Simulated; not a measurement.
## Angle-resolved view of bilayer T-MgI2

Wanted: the bands by layer, the work function or ionisation potential, and valence spectra of bilayer T-MgI2.

Program: an electronic-structure code. Level of theory: DFT, PBEsol, plane-wave PAW, default files, scalar-relativistic, in the first sound run; inputs show where later runs differ. Results are calculated unless marked as measured.

The database entry behind the starting cell has ideal inner coordinates that were not refined, so it need not match the best structure at ambient conditions.

### Step 1. The starting structure

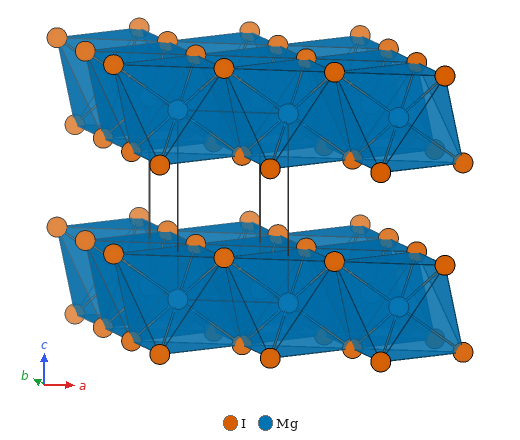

The starting structure, seen slightly off an axis (iodine orange, magnesium blue). 2×2×1 cells are drawn. Some periodic images of atoms are drawn too.

As a file:

```cif
data_structure
_symmetry_space_group_name_H-M 'P 1'
_symmetry_Int_Tables_number 1
_cell_length_a 4.1400
_cell_length_b 4.1400
_cell_length_c 6.8800
_cell_angle_alpha 90.000
_cell_angle_beta 90.000
_cell_angle_gamma 120.000
_cell_volume 102.12
loop_
_atom_site_label
_atom_site_type_symbol
_atom_site_fract_x
_atom_site_fract_y
_atom_site_fract_z
_atom_site_occupancy
I1 I 0.66667 0.33333 0.75000 1
I2 I 0.33333 0.66667 0.25000 1
Mg3 Mg 0.00000 0.00000 0.00000 1
```

### Step 2. The crystal that the slab is cut from

The crystal itself, as given and without relaxation, is the reference for what the surface changes.

File input.yaml:

```yaml
crystal:
  lattice:
    - [4.14, 0.0, 0.0]
    - [-2.07, 3.5853451717, 0.0]
    - [0.0, 0.0, 6.88]
  atoms:
    - { symbol: I, position: [0.6666666667, 0.3333333333, 0.75] }
    - { symbol: I, position: [0.3333333333, 0.6666666667, 0.25] }
    - { symbol: Mg, position: [0.0, 0.0, 0.0] }
kpoints:
  mp_grid: { grid: [12, 12, 4] }
scf:
  occupations: { method: fermi_dirac, width: 0.02 }
  n_extra_bands: 12
hamiltonian:
  xc: pbesol
  pseudopotentials: { kind: paw }
output:
  forces: true
  stress: true
  efg: { contact_densities: true }
  dos:
    projected: true
    de: 0.05
    e_range: [-30, 12]
    nscf_kmesh: { grid: [12, 12, 6] }
```

Launch:

```bash
> dft run input.yaml --threads 4 --pin off --max-ram 10240MiB --backend cpu --events-out ev --progress --plain --runs-dir out
```

Numbers of over 12 decimals in the logs are rounded to 6 here.

What it wrote:

```text
scf.n_extra_bands = 12 over 22 filled bands (N_el = 44.0): the run solves 34 bands
I: output.efg is read without spin–orbit coupling, which moves field gradients at and beside such atoms by some per cent and up to a factor of two; PAW files take it under magnetization.noncollinear and magnetization.spin_orbit
Engine: dft, x86_64-unknown-linux-gnu
Pseudopotentials: kind: paw
Pseudopotential: I, paw, valence charge 17, recommended cutoff 420 eV (normal), I.paw
Pseudopotential: Mg, paw, valence charge 10, recommended cutoff 420 eV (normal), Mg.paw
Functional definition: PBEsol
  exchange = pbesol_x
  correlation = pbesol_c
Crystal: 3 atoms, lattice volume = 102.122 Å³
Basis set: ecut = 420 eV, 1979 PW (Γ), exchange–correlation on 60×60×96 points (8 copies of the dense FFT grid, shifted against one another)
Bands: 34, of which v1, the nominal top of the filled ones, is band 22 counted from 1 (21 counted from 0)
Symmetry: 12 space group operations
Space group: P-3m1 (ITA 164), of the structure as read, at distance tolerance 4.7e-5 Å
k-points: 69 of 576
Non-local potential: I, projectors of the file, l = 0: 2, l = 1: 2, l = 2: 2, l = 3: 2
Non-local potential: Mg, projectors of the file, l = 0: 3, l = 1: 2, l = 2: 1
PAW form: soft (Blöchl's): semilocal exchange-correlation on the pseudo side does not see the compensation charge
PAW frozen core: I, regenerated for the run's functional, and the local potential with it (the file was generated under x = pbe(κ = 0.804, μ = 0.219515), c = pbe(β = 0.066725))
PAW frozen core: Mg, regenerated for the run's functional, and the local potential with it (the file was generated under x = pbe(κ = 0.804, μ = 0.219515), c = pbe(β = 0.066725))
PAW one-centre angular grid: I, 590 points (default); XC on 64 Gauss nodes
PAW one-centre angular grid: Mg, 110 points (default); XC on 64 Gauss nodes
Initial density: superposition of atomic densities (neutral atoms: chi_scale 0, normalization atom), corrected by the library's trained network
Initial wavefunctions: pseudopotential atomic-orbital guess
Functional: x = pbesol(κ = 0.804, μ = 0.123457), c = pbesol(β = 0.046)
SCF iter   1: F=—  HF=-16779.811233 eV  |F-HF|=—  |Δ(HF+E_count)|=         —  Δρ=1.96e-3  dr2=2.63e-3  ethr=1.77e-3  ⟨swp⟩=7.7  Hψ=12588  notcnv=0  defer=98
preconditioner: auto → Resta (q_TF=auto, 2.371 Å⁻¹)  ε∞=2.3  [insulator: Δε(μ)=3.421 eV  Ē_g=12.673 eV  σ=0.020 eV  W_gap=1.00  n_scr=22 (ndim 8)  ℏωp=14.7 eV  f_vac=0.077  D(μ)=0.00/eV (n_scr^D=0)  ε∞_Penn≈2.3]
SCF iter   2: F=—  HF=-16779.809489 eV  |F-HF|=—  |Δ(HF+E_count)|=   1.74e-3  Δρ=1.13e-3  dr2=1.31e-3  ethr=5.97e-6  ⟨swp⟩=2.1  Hψ=4056  notcnv=0  defer=368
SCF iter   3: F=—  HF=-16779.809808 eV  |F-HF|=—  |Δ(HF+E_count)|=   3.19e-4  Δρ=5.94e-4  dr2=8.56e-4  ethr=2.98e-6  ⟨swp⟩=2.0  Hψ=3877  notcnv=0  defer=368
SCF iter   4: F=—  HF=-16779.809437 eV  |F-HF|=—  |Δ(HF+E_count)|=   3.71e-4  Δρ=2.09e-4  dr2=7.27e-5  ethr=1.95e-6  ⟨swp⟩=3.0  Hψ=3528  notcnv=0  defer=368
SCF iter   5: F=—  HF=-16779.809405 eV  |F-HF|=—  |Δ(HF+E_count)|=   3.15e-5  Δρ=6.27e-5  dr2=5.60e-6  ethr=1.65e-7  ⟨swp⟩=2.0  Hψ=3422  notcnv=0  defer=368
SCF iter   6: F=—  HF=-16779.809404 eV  |F-HF|=—  |Δ(HF+E_count)|=   1.50e-6  Δρ=2.49e-5  dr2=1.40e-6  ethr=1.27e-8  ⟨swp⟩=3.0  Hψ=3284  notcnv=0  defer=368
SCF iter   7: F=-16779.809403 eV  HF=-16779.809403 eV  |F-HF|=7.65e-9  |Δ(HF+E_count)|=   5.35e-7  Δρ=3.22e-6  dr2=2.26e-8  ethr=2.27e-10  ⟨swp⟩=9.7  Hψ=13252  notcnv=0
SCF 1 converged in 7 iterations: F = -16779.809403 eV  dr2 = 2.26e-8
  greatest PAW one-centre occupation: 1.000 electrons in one spin orbital (limit 2), on the Mg atom at site 2 (counted from 0), in its partial waves of l = 0
NSCF: frozen V_eff on 100 k-points
SCF converged after 7 iterations
Free energy (F): -16779.809403 eV
Harris-Foulkes:  -16779.809403 eV  (|F-HF|=7.65e-9)
Internal energy: -16779.809403 eV  (E = F + TS)
E sigma→0 (E₀):  -16779.809403 eV
Fermi energy:    6.585572 eV
--- Per-component energies (eV) ---
  E_band       = -1123.497090
  E_kinetic    = 454.104290
  E_local      = -5736.505916  (includes V_loc(G=0)·N_el)
  E_nonlocal   = -81.246058
  E_hartree    = 2698.468704
  E_xc         = -282.725298
  E_vxc        = -293.700170  (∫ρ·V_xc dr)
  E_paw        = -9755.535521  (= ΣΔE_a)
  E_vpaw       = -863.084062  (= ΣTr[D̂ρ^β])
  E_aug_tail   = 0.000030  (compensation charges beyond the density's cutoff)
  E_ewald      = -4077.252780
  E_core_change = 0.883146  (= ΣΔE_core)
  E_smearing   = -0.000000  (= −TS)
  E_closure    = -0.000000  (closes the sum)
  Σ components = -16779.809403   (vs F -16779.809403, Δ=0.00e0)
--- Forces (eV/Å), atoms counted from 1 ---
  atom   1  I      0.00000000    -0.00000000     0.29458778
  atom   2  I     -0.00000000     0.00000000    -0.29458778
  atom   3  Mg     0.00000000     0.00000000     0.00000000
  max |Σ_I F_I| component: 1.16e-18 eV/Å
--- Stress (GPa, compression-positive) ---
       -0.665776      -0.000000       0.000000
        0.000000      -0.665776       0.000000
        0.000000       0.000000      -1.111508
  P = ⅓ Tr σ = -0.8144 GPa (-8.144 kbar)
--- PAW observables at the nuclei: V_zz in 10²¹ V/m², potentials from the cell's mean, atoms counted from 1 ---
  atom   1  I  V_zz =    -1.667746   η = 0.0000   by run symmetry: allowed
            electrostatic potential = -8886.603892 V   contact ρ = 1601680.093890 e/Å³
  atom   2  I  V_zz =    -1.667746   η = 0.0000   by run symmetry: allowed
            electrostatic potential = -8886.603892 V   contact ρ = 1601680.093890 e/Å³
  atom   3  Mg V_zz =    -0.062155   η = 0.0000   by run symmetry: allowed
            electrostatic potential = -1099.526591 V   contact ρ = 7762.366027 e/Å³
--- Band table (eV; the first three rows and the last of 69) ---
  k-point 0: bands = [... 18 lower, 4.5008, 4.8456, 4.8698, 4.8698, 8.3880, 9.6087, 11.6442, 11.6442, ... 8 higher]
  k-point 1: bands = [... 18 lower, 4.5472, 4.5472, 4.8213, 4.8213, 8.9687, 9.6586, 11.5357, 11.5357, ... 8 higher]
  k-point 2: bands = [... 18 lower, 4.6241, 4.6241, 4.7423, 4.7423, 9.4944, 9.6738, 11.4461, 11.4461, ... 8 higher]
  k-point 68: bands = [... 18 lower, 2.1090, 2.6054, 4.3113, 4.3113, 9.5414, 10.3749, 10.3749, 11.9857, ... 8 higher]
```

Run time: 5.5 s. Hardware: 4 threads of Intel Xeon Platinum 8488C (Sapphire Rapids), shared host; peak memory 0.59 GiB.

This step gave:

* free energy: -16779.8094 eV
* Fermi energy: 6.586 eV
* symmetry operations: 12
* pressure: -0.8144 GPa
* gap on the k-mesh: 3.436 eV
* zero of energy: valence-band maximum
* share of occupied states in no projected shell: 0.0146 of the occupied states in the window

The DOS has structure finer than the step of the table below, so its rows give means over 1 eV, whole bins alone (the curve runs from -13.6 to 10.5 eV). Peaks (eV: height): total -11.2: 9.73, -3.3: 4.63, -0.6: 8.19, 6.8: 5.47; I 5p -3.3: 3.41, -0.6: 8.06; I 5s -11.2: 9.63; Mg 3s -11.9: 0.228, -3.3: 1.08, 4.3: 1.09; Mg 3p* 6.3: 3.70, 6.8: 5.27, 7.2: 4.66, 8.9: 3.75.

* holds the states left over by the projection beside any projected weight of its own. The DOS by E, zero at the valence-band maximum; means over each step; values in states/eV/cell:

```
E (eV)   total     I 5p     I 5s    Mg 3s   Mg 3p*
   -13       0        0        0        0        0
   -12    1.00   0.0100    0.888    0.103   7.6e-4
   -11    3.00   0.0183     2.94   0.0365  0.00464
   -10       0        0        0        0        0
    -9       0        0        0        0        0
    -8       0        0        0        0        0
    -7       0        0        0        0        0
    -6       0        0        0        0        0
    -5       0        0        0        0        0
    -4   0.206    0.156  0.00298   0.0461  0.00115
    -3    2.99     2.47   0.0723    0.403   0.0410
    -2    2.48     2.37   0.0112   0.0310   0.0673
    -1    4.76     4.63   0.0109   0.0237   0.0977
     0    1.57     1.55  0.00141  0.00149   0.0207
     1       0        0        0        0        0
     2       0        0        0        0        0
     3  0.0272  0.00596   4.0e-4   0.0163  0.00457
     4    1.61    0.391   0.0354    0.851    0.336
     5    1.29    0.113   0.0220    0.213    0.944
     6    3.00   0.0863  0.00635   0.0785     2.83
     7    3.74   0.0934  0.00307   0.0529     3.59
     8    1.93   0.0264  0.00145   0.0250     1.88
     9    2.78   0.0213  0.00157   0.0369     2.72
    10    2.47   0.0143   8.9e-4   0.0262     2.43
```

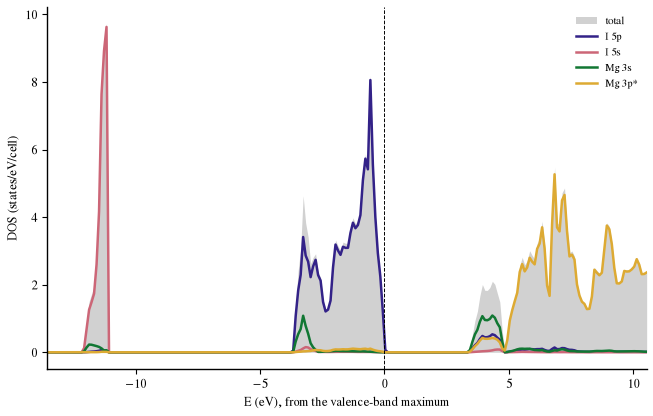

DOS, plotted against E.

Recipe: projected DOS times atomic cross section and asymmetry factor (linear light, 30° from the polarisation), occupied states only, Fermi edge at 77 K, a Lorentzian width of 0.05 eV growing by 0 eV per eV of binding energy, and a resolution of 0.6 eV. Curves are cut 10 eV under the photon energy, above any shell that the free atom's threshold puts out of reach, or at the lower edge of the window: 10.2 eV at 21.2 eV, 13.6 eV at 100 eV, 13.6 eV at 600 eV, 13.6 eV at 1486.7 eV and 13.6 eV at 9251.7 eV. Matrix elements of the solid and inelastic losses aren't modelled, nor non-dipole terms, which matter above 3 keV.

Share of each shell in the spectrum's area (%), by photon energy:

```
shell  21.2 eV  100 eV  600 eV  1486.7 eV  9251.7 eV
 I 5s      0.0    56.3    33.5       32.2       49.4
 I 5p     99.7    36.7    64.8       66.8       50.2
Mg 3s      0.3     5.9     1.7        1.0        0.4
```

### Step 3. Relaxing the atoms

System of this step: MgI2. The cell holds 6 atoms: 4 I and 2 Mg. Its edges and angles: a = 4.140 Å, b = 4.140 Å, c = 25.320 Å, α = 90.0°, β = 90.0°, γ = 120.0°. It derives from MgI2. How the cell was made: sheets cut from a layered crystal; 2 sheets. Regions: L1, 1 atom (1 I); L2, 1 atom (1 Mg); L3, 1 atom (1 I); rest, 3 atoms (2 I and 1 Mg). Vacuum lies along c.

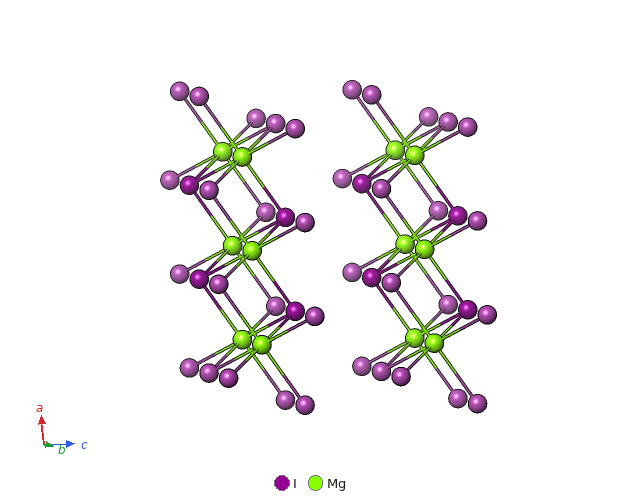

The cell of this step (iodine purple, magnesium green). 2×1×1 cells are drawn. Some periodic images of atoms are drawn too.

The cut or typed positions aren't at rest, and spectra shift with geometry, so the relaxation comes first. A dispersion term is on, which sets the spacing of the sheets.

File input.yaml:

```yaml
crystal:
  lattice:
    - [4.14, 0.0, 0.0]
    - [-2.07, 3.585345172, 0.0]
    - [0.0, 0.0, 25.32]
  atoms:
    - { symbol: I, position: [0.333333333, 0.666666667, 0.703791469] }
    - { symbol: Mg, position: [0.0, 0.0, 0.635860979] }
    - { symbol: I, position: [0.666666667, 0.333333333, 0.56793049] }
    - { symbol: I, position: [0.333333333, 0.666666667, 0.43206951] }
    - { symbol: Mg, position: [0.0, 0.0, 0.364139021] }
    - { symbol: I, position: [0.666666667, 0.333333333, 0.296208531] }
kpoints:
  mp_grid: { grid: [6, 6, 1] }
scf:
  occupations: { method: fermi_dirac, width: 0.02 }
  n_extra_bands: 8
hamiltonian:
  xc: pbesol
  pseudopotentials: { kind: paw }
  dispersion: d3bj
output:
  forces: true
  write_potential: true
  volumetric_format: []
relax:
  f_tol: 0.03
  max_steps: 45
```

What it wrote:

```text
[...]
Crystal: 6 atoms, lattice volume = 375.833 Å³
Basis set: ecut = 420 eV, 7225 PW (Γ), exchange–correlation on 60×60×360 points (8 copies of the dense FFT grid, shifted against one another)
Bands: 52, of which v1, the nominal top of the filled ones, is band 44 counted from 1 (43 counted from 0)
Symmetry: 12 space group operations
[...]
k-points: 7 of 36
[...]
SCF iter   1: F=—  HF=-33561.015809 eV  |F-HF|=—  |Δ(HF+E_count)|=         —  Δρ=1.57e-3  dr2=1.09e-2  ethr=1.77e-3  ⟨swp⟩=17.6  Hψ=2027  notcnv=0  defer=1
[...]
SCF iter   6: F=-33561.016369 eV  HF=-33561.016369 eV  |F-HF|=3.55e-7  |Δ(HF+E_count)|=   2.14e-6  Δρ=8.96e-6  dr2=9.97e-7  ethr=1.01e-8  ⟨swp⟩=9.4  Hψ=2718  notcnv=0
SCF 1 converged in 6 iterations: F = -33561.016369 eV  dr2 = 9.97e-7
[...]
relax step   1: F+E_penalty+E_count = -33561.01636889 eV  Δ(F+E_penalty+E_count) = +0.000e0 eV  max|allowed force component| = 3.268e-1 eV/Å  Δτ_max = 0.0000 Å  (6 SCF iters, dr2 threshold 2.25e-5 eV, accepted)
[...]
iter 1 solved again at ethr=4.83e-5 eV; its pass at ethr=3.10e-3 eV (dr2=4.25e-2 eV) is discarded
[...]
SCF iter   6: F=-33561.061208 eV  HF=-33561.061208 eV  |F-HF|=4.44e-7  |Δ(HF+E_count)|=   4.41e-6  Δρ=1.02e-5  dr2=4.44e-7  ethr=7.58e-9  ⟨swp⟩=11.6  Hψ=2890  notcnv=0
SCF 2 converged in 6 iterations: F = -33561.061208 eV  dr2 = 4.44e-7
  Residual-converged pass: ⟨swp⟩=1.1  Hψ=393  notcnv=0  max |occ|·‖R‖ = 6.9e-9 eV (tolerance 1.0e-8 eV)  dr2=4.44e-7  dr2_onsite=2.54e-8  max |Δocc| = 0.0e0
relax step   2: F+E_penalty+E_count = -33561.06120841 eV  Δ(F+E_penalty+E_count) = -4.484e-2 eV  max|allowed force component| = 1.737e-1 eV/Å  Δτ_max = 0.1930 Å  (6 SCF iters, dr2 threshold 6.67e-6 eV, accepted)
SCF iter   1: F=—  HF=-33561.058733 eV  |F-HF|=—  |Δ(HF+E_count)|=         —  Δρ=4.24e-3  dr2=4.51e-2  ethr=1.07e-3  ⟨swp⟩=7.7  Hψ=1125  notcnv=0  defer=6
[...]
SCF iter   6: F=-33561.062993 eV  HF=-33561.062993 eV  |F-HF|=2.83e-7  |Δ(HF+E_count)|=   1.41e-6  Δρ=2.56e-5  dr2=1.46e-6  ethr=2.14e-9  ⟨swp⟩=9.7  Hψ=2774  notcnv=0
SCF 3 converged in 6 iterations: F = -33561.062993 eV  dr2 = 1.46e-6
relax step   3: F+E_penalty+E_count = -33561.06299310 eV  Δ(F+E_penalty+E_count) = -1.785e-3 eV  max|allowed force component| = 1.507e-1 eV/Å  Δτ_max = 0.1942 Å  (6 SCF iters, dr2 threshold 1.89e-6 eV, accepted)
[...]
relax step   4: F+E_penalty+E_count = -33561.07366568 eV  Δ(F+E_penalty+E_count) = -1.067e-2 eV  max|allowed force component| = 1.498e-2 eV/Å  Δτ_max = 0.0715 Å  (4 SCF iters, dr2 threshold 6.42e-6 eV, accepted)
[...]
SCF iter   4: F=-33561.073667 eV  HF=-33561.073667 eV  |F-HF|=8.66e-9  |Δ(HF+E_count)|=   3.04e-8  Δρ=1.42e-6  dr2=8.35e-9  ethr=1.14e-10  ⟨swp⟩=8.0  Hψ=2330  notcnv=0
SCF 5 converged in 4 iterations: F = -33561.073667 eV  dr2 = 8.35e-9
relax step   5: F+E_penalty+E_count = -33561.07366697 eV  Δ(F+E_penalty+E_count) = -1.298e-6 eV  max|allowed force component| = 1.543e-2 eV/Å  Δτ_max = 0.0000 Å  (4 SCF iters, accepted)
NSCF: frozen V_eff on 7 k-points
the band table was solved once a step of the walk had ended and its energy, with any forces and stress, was formed, with the checks that follow a solve (2065 applications of the Hamiltonian). They found nothing against the state; the energy, forces and stress were not computed again (output.eigenvalues in the input reference)
SCF converged after 4 iterations
Free energy (F): -33561.073667 eV
[...]
Internal energy: -33561.073667 eV  (E = F + TS)
E sigma→0 (E₀):  -33561.073667 eV
Fermi energy:    1.480837 eV
[...]
--- Forces (eV/Å), atoms counted from 1 ---
  atom   1  I      0.00000000     0.00000000     0.01543345
  atom   2  Mg     0.00000000    -0.00000000    -0.00067268
  atom   3  I     -0.00000000    -0.00000000     0.01207404
  atom   4  I     -0.00000000     0.00000000    -0.01207404
  atom   5  Mg     0.00000000     0.00000000     0.00067268
  atom   6  I      0.00000000    -0.00000000    -0.01543345
  max |Σ_I F_I| component: 1.73e-18 eV/Å
--- Band table (eV; the first three rows and the last of 7) ---
  k-point 0: bands = [... 40 lower, -0.4055, -0.4055, -0.3240, -0.3240, 3.6076, 4.1518, 4.4160, 4.5015, ... 4 higher]
  k-point 1: bands = [... 40 lower, -0.9194, -0.5182, -0.3803, -0.3733, 4.3425, 4.5007, 5.0873, 5.2609, ... 4 higher]
  k-point 2: bands = [... 40 lower, -0.9697, -0.7926, -0.6956, -0.5984, 3.6079, 3.8477, 4.8785, 5.2485, ... 4 higher]
  k-point 6: bands = [... 40 lower, -1.3819, -1.3819, -0.8420, -0.8420, 3.8073, 4.4855, 5.8102, 5.8102, ... 4 higher]
--- Relaxed structure (5 steps of the walk, 5 accepted, 0 SCFs on fresh bases) ---
  F+E_penalty+E_count = -33561.07366697 eV   max|allowed force component| = 1.543e-2 eV/Å
  atoms:
    - { symbol: I, position: [0.333333, 0.666667, 0.692854] }
    - { symbol: Mg, position: [-3.67431110799922e-18, 0, 0.627744] }
    - { symbol: I, position: [0.666667, 0.333333, 0.562832] }
    - { symbol: I, position: [0.333333, 0.666667, 0.437168] }
    - { symbol: Mg, position: [3.674311107999219e-18, 0, 0.372256] }
    - { symbol: I, position: [0.666667, 0.333333, 0.307146] }
```

Wall time 6.4 s (4 threads); peak memory 0.88 GiB; 23 s of CPU time.

Step by step:

```
step  energy less that of the first step (eV)  largest force component (eV/Å)
   1                                   0.0000                          0.3268
   2                                  -0.0448                          0.1737
   3                                  -0.0466                          0.1507
   4                                  -0.0573                          0.0150
   5                                  -0.0573                          0.0154
```

The run keeps the 12 symmetry operations that it works with, so distortions that break them were not tested.

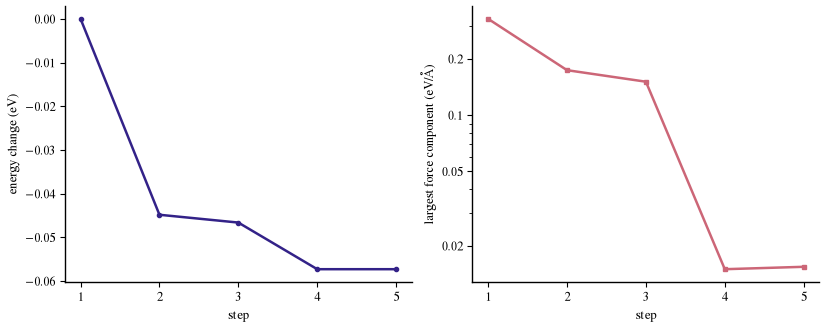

Energy and largest force along the relaxation.

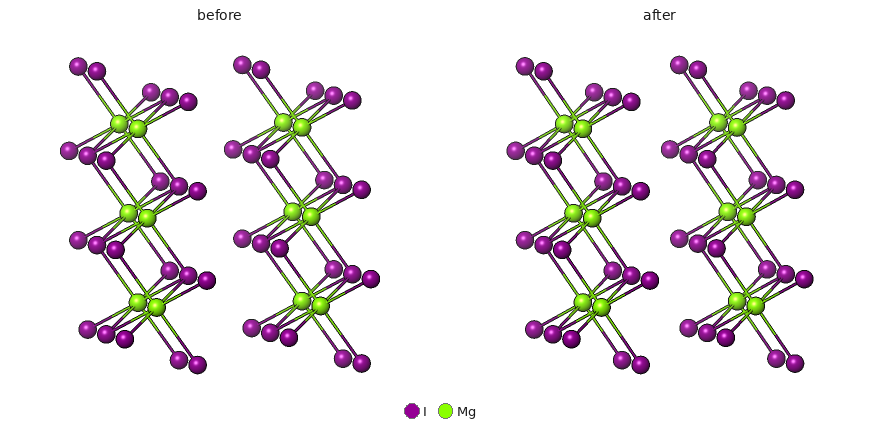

The structure before and after the relaxation, drawn at the same scale.

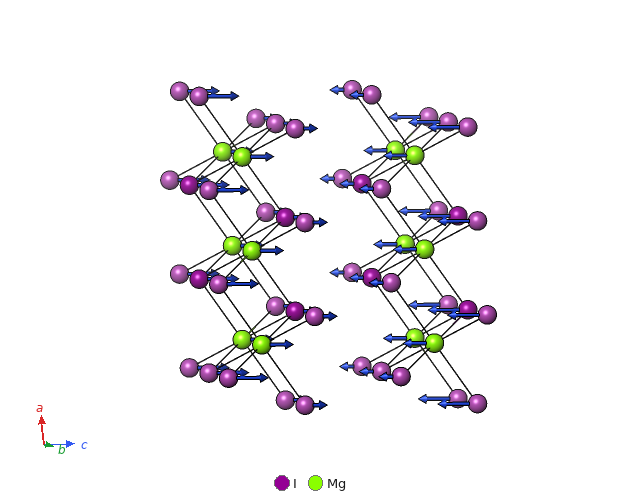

Displacements in the relaxation, exaggerated; the longest in the cell stands for 0.28 Å. 2×1×1 cells are drawn. Some periodic images of atoms are drawn too.

The atoms that moved most (Å):

```
atom     dx     dy      dz  length
  I1  0.000  0.000  -0.277   0.277
  I6  0.000  0.000   0.277   0.277
 Mg2  0.000  0.000  -0.206   0.206
 Mg5  0.000  0.000   0.206   0.206
  I4  0.000  0.000   0.129   0.129
  I3  0.000  0.000  -0.129   0.129
```

Final coordinates:

```xyz
6
Lattice="4.1400 0.0000 0.0000 -2.0700 3.5853 0.0000 0.0000 0.0000 25.3200" Properties=species:S:1:pos:R:3
I     0.0000    2.3902   17.5431
Mg    0.0000    0.0000   15.8945
I     2.0700    1.1951   14.2509
I     0.0000    2.3902   11.0691
Mg    0.0000    0.0000    9.4255
I     2.0700    1.1951    7.7769
```

This step gave:

- free energy: -33561.0737 eV
- Fermi energy: 1.481 eV
- gap on the k-mesh: 3.612 eV
- ionisation potential, upper face: 6.406 eV
- upper vacuum level less the lowest empty level (Kohn–Sham affinity): 2.793 eV
- ionisation potential, lower face: 6.406 eV

The relaxation ends 9.5 meV an atom lower, with a largest force component of 0.015 eV/Å.

(Part 1 of 3 ends here.)

[Logs are printed without paths, hosts, clocks, repeated set-up lines and the standing remarks that a program may print on its own settings, such as how far it seeks lower states.]

[Hosts, paths, dates, database ids (printed as entryN), source tags and the programs' standing remarks are cut or masked in the printed files.]

[Maps of the electrostatic potential energy from the program leave out the sawtooth potential of an applied field or a dipole correction, so their vacuum need not be flat; work functions include it.]
